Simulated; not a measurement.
# Electron bands of GaN

GaN in the hexagonal space group P6₃mc; a = 3.190 Å and c = 5.189 Å. The bands below were computed with PBE (a plane-wave cutoff of 420 eV and 12 × 12 × 4 k-points). Dots are the computed points. Zero is the top of the valence band.

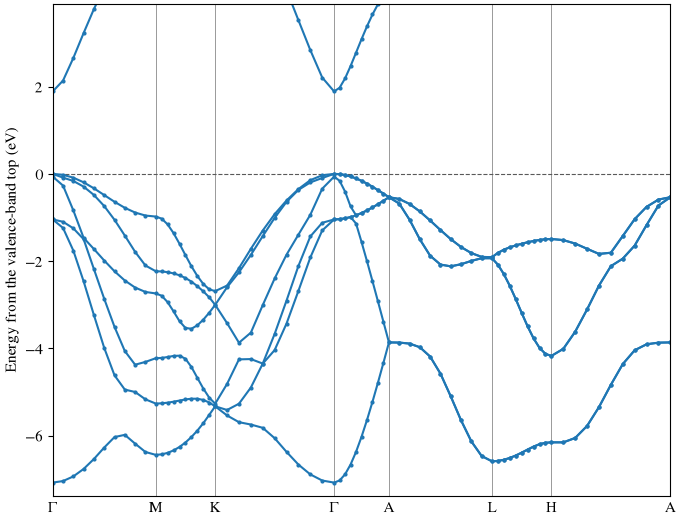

Both band edges lie at Γ on this path. The smallest gap on the path, 1.89 eV, is a vertical one to within 0.01 eV. The uppermost set of filled bands, six in number, spans 7.1 eV on these lines. PBE as a rule gives too small a gap, so the measured one is probably larger.

| point | highest filled (eV) | lowest empty (eV) | difference (eV) |
| --- | --- | --- | --- |
| Γ | 0.00 | 1.89 | 1.89 |
| M | −0.98 | 5.06 | 6.03 |
| K | −2.69 | 5.13 | 7.82 |
| A | −0.54 | 4.23 | 4.76 |
| L | −1.91 | 4.39 | 6.30 |
| H | −1.49 | 6.42 | 7.91 |

Some of these levels lie outside the frame of the plot.

Measured cost: 5.8 s on 1 × NVIDIA H100 80GB HBM3 (shared by up to 6 runs) with 3 threads of AMD EPYC 7R13 (Zen 3), shared host (SCF and bands, PBE, GaN, 4 atoms, k-mesh 12×12×4, cutoff 420 eV).
